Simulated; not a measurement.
Single-point calculation of C$_{3}$H$_{6}$CuNO

System: C$_{3}$H$_{6}$CuNO.
Method: RKS B97/def2-mTZVP.

The geometry comes from this level: r2SCAN-D4/def2-SVP. Figures and captions count atoms from 1; the log counts them from 0 in places.

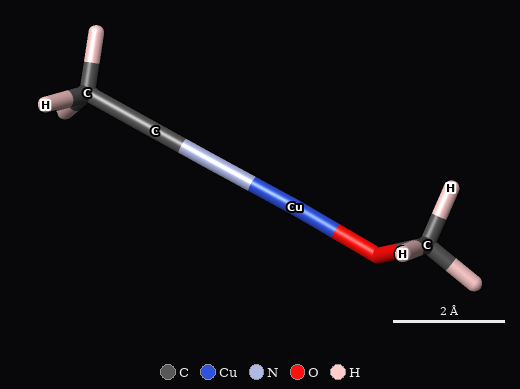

**Figure 1.** The input geometry (stick view, seen at a tilt). Sticks mark near contacts. Bond lengths as drawn: Cu–N 1.78 Å, Cu–O 1.76 Å, C–C 1.45 Å, C–H 1.10 to 1.12 Å, C–N 1.17 Å and C–O 1.38 Å.

Results in brief

- outcome: converged
- total energy: −51384.1801 eV
- SCF solution under orbital rotations: stable
- largest force (length of the vector): 2.166 eV/Å
- dipole moment: 9.39 D
- hardware: 4 threads of AMD EPYC, 15 GiB of memory available, shared host
- wall time: 1.7 s (CPU time 5.5 s)
- peak memory: 0.39 GiB

Input file
```yaml
crystal:
  periodic: [false, false, false]
  atoms:
    - {symbol: C, position_ang: [0.047894, -0.493939, 2.078748]}
    - {symbol: C, position_ang: [0.047504, -0.544872, 3.523999]}
    - {symbol: C, position_ang: [-0.067734, 0.724926, -3.474387]}
    - {symbol: Cu, position_ang: [0.044362, -0.361335, -0.869286]}
    - {symbol: N, position_ang: [0.046339, -0.453256, 0.912165]}
    - {symbol: O, position_ang: [0.055540, -0.363805, -2.633860]}
    - {symbol: H, position_ang: [0.050138, -1.591468, 3.866336]}
    - {symbol: H, position_ang: [-0.849120, -0.047217, 3.925647]}
    - {symbol: H, position_ang: [0.940106, -0.041646, 3.927880]}
    - {symbol: H, position_ang: [-1.025293, 1.286623, -3.357417]}
    - {symbol: H, position_ang: [-0.033804, 0.403265, -4.539413]}
    - {symbol: H, position_ang: [0.744069, 1.482733, -3.360433]}
basis:
  gaussian: {orbitals: def2-mTZVP, final_grid: {core_spheres: 5, valence_spheres: 4, degree: 11}}
hamiltonian: {xc: {name: B97}}
output: {forces: true}
```

Launch command:
```bash
dft run in.yaml --threads 4 --pin off --events-out ev --progress --plain --max-ram 8704MiB
```

Output
```
Functional definition: B97
  name "B97"
  cite "Becke, J. Chem. Phys. 107, 8554 (1997) doi:10.1063/1.475007"
  parameter cx = 0.1943
  parameter cx0 = 0.8094
  parameter cx1 = 0.5073
  parameter cx2 = 0.7481
  parameter css0 = 0.1737
  parameter css1 = 2.3487
  parameter css2 = -2.4868
  parameter cos0 = 0.9454
  parameter cos1 = 0.7471
  parameter cos2 = -4.5961
  exchange = spin_sum(e_x_unif_s*poly(b97_u_x, cx0, cx1, cx2)) + cx*exact_x
  correlation = spin_sum(e_c_pw_same_spin*poly(b97_u_same, css0, css1, css2))
      + integral(e_c_pw_opposite_spin*poly(b97_u_opposite, cos0, cos1, cos2))
1478 factors; integrals over basis functions are off by at most 1.1e-3 eV
mean field evaluation 1: about -51369.4874 eV, gradient 9.2e1 eV
mean field evaluation 2: about -50947.8468 eV, gradient 5.4e2 eV
mean field evaluation 4: about -51381.9468 eV, gradient 4.6e1 eV
mean field evaluation 8: about -51383.9658 eV, gradient 1.4e0 eV
mean field evaluation 16: about -51384.1801 eV, gradient 2.3e-3 eV
mean field -51384.18007898 eV, -1888.3337884542 hartree, gradient 6.6e-5 eV, S^2 0.000000; 0 other end points of the search recorded, 0 dependent functions left out
the calculation of the forces begins
reference -51384.18010543 eV, -1888.3337894262 hartree; 34, 34 occupied and 117, 117 virtual orbitals, 1478 factors
Total energy: -51384.18010543 eV, -1888.3337894262 hartree
Atom 0 at     0.047894    -0.493939     2.078748 Å, force     0.008789    -0.036599    -1.447348 eV/Å
Atom 1 at     0.047504    -0.544872     3.523999 Å, force     0.079406     0.042515     0.407323 eV/Å
Atom 2 at    -0.067734     0.724926    -3.474387 Å, force    -0.109536     0.861541    -0.424159 eV/Å
Atom 3 at     0.044362    -0.361335    -0.869286 Å, force     0.011381     0.031413    -0.179168 eV/Å
Atom 4 at     0.046339    -0.453256     0.912165 Å, force     0.000543    -0.022239     2.166128 eV/Å
Atom 5 at     0.055540    -0.363805    -2.633860 Å, force     0.048445    -0.305952    -0.506863 eV/Å
Atom 6 at     0.050138    -1.591468     3.866336 Å, force    -0.035767     0.192211    -0.052809 eV/Å
Atom 7 at    -0.849120    -0.047217     3.925647 Å, force     0.185126    -0.085116    -0.121858 eV/Å
Atom 8 at     0.940106    -0.041646     3.927880 Å, force    -0.239345    -0.125249    -0.124411 eV/Å
Atom 9 at    -1.025293     1.286623    -3.357417 Å, force     0.226553    -0.229412     0.014059 eV/Å
Atom 10 at    -0.033804     0.403265    -4.539413 Å, force     0.007209    -0.062037     0.259387 eV/Å
Atom 11 at     0.744069     1.482733    -3.360433 Å, force    -0.182804    -0.261076     0.009720 eV/Å
Dipole moment:    -0.012048     0.012125     1.955153 e Å
```

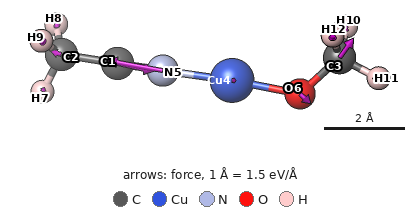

**Figure 2.** Forces on the atoms as pink arrows (ball-and-stick view, seen at a tilt; atoms are numbered from 1 in the order of the input). The largest act on N5 (2.17 eV/Å); C1 (1.45 eV/Å); C3 (0.97 eV/Å). The geometry is not a stationary point of this energy.
